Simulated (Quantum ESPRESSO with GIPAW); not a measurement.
# Why K(1) and K(2) differ in the NMR of K₄Br₂O

K₄Br₂O, tetragonal, space group I4/mmm (No. 139). GIPAW with PBE, as programmed for Quantum ESPRESSO, gave the shielding tensors, with the atoms as given. The method adds up four parts: the currents of the core electrons, of the valence electrons as smooth waves, and two corrections for what these waves miss close to the nucleus, one diamagnetic and one paramagnetic.

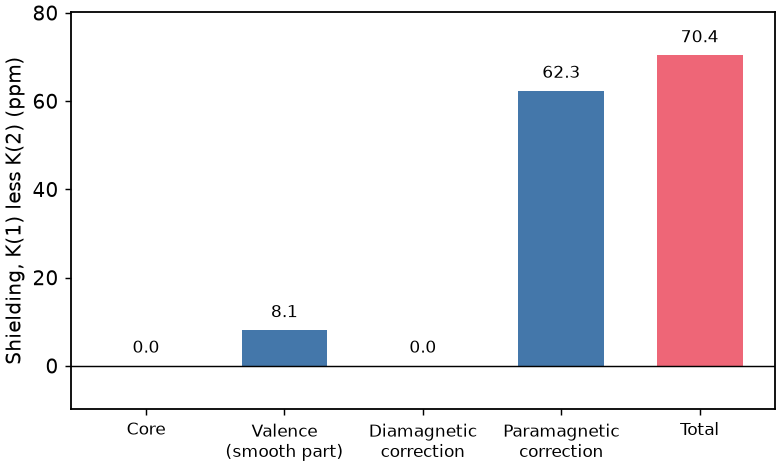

| site | neighbours | core | valence | diamagnetic corr. | paramagnetic corr. | shielding (ppm) |
| --- | --- | --- | --- | --- | --- | --- |
| K(2) | two O and four Br at 2.57 to 3.53 Å | 1193.4 | 105.9 | −4.1 | −212.6 | 1082.7 |
| K(1) | one O and five Br at 2.57 to 3.64 Å | 1193.4 | 114.0 | −4.1 | −150.3 | 1153.0 |

K(1) is shielded by 70.4 ppm more than K(2). Most of this, 62.3 ppm, comes from the paramagnetic correction. The core, though it shields strongly, is taken from the free atom and drops out of the difference. The paramagnetic part depends on how easily the field mixes filled with empty states around the atom, which is where neighbours and bonds tell.

Values given without a source come from calculations.

Wall times in the study that this comes from, which may hold more runs than are used here (PBE, K4Br2O, 7 atoms, k-mesh 4×4×4, cutoff 55 Ry), all on 4 MPI ranks of Arm Neoverse V2, shared host:

| program | run | wall time |
| --- | --- | --- |
| Quantum ESPRESSO's pw.x | SCF | 2.1 min |
| Quantum ESPRESSO's gipaw.x | NMR shieldings | 33 min |

Each time is that of one step. Some steps read the files of earlier runs, which need not all be listed here.

[This study's Quantum ESPRESSO runs used a patched development version (8.0dev).]
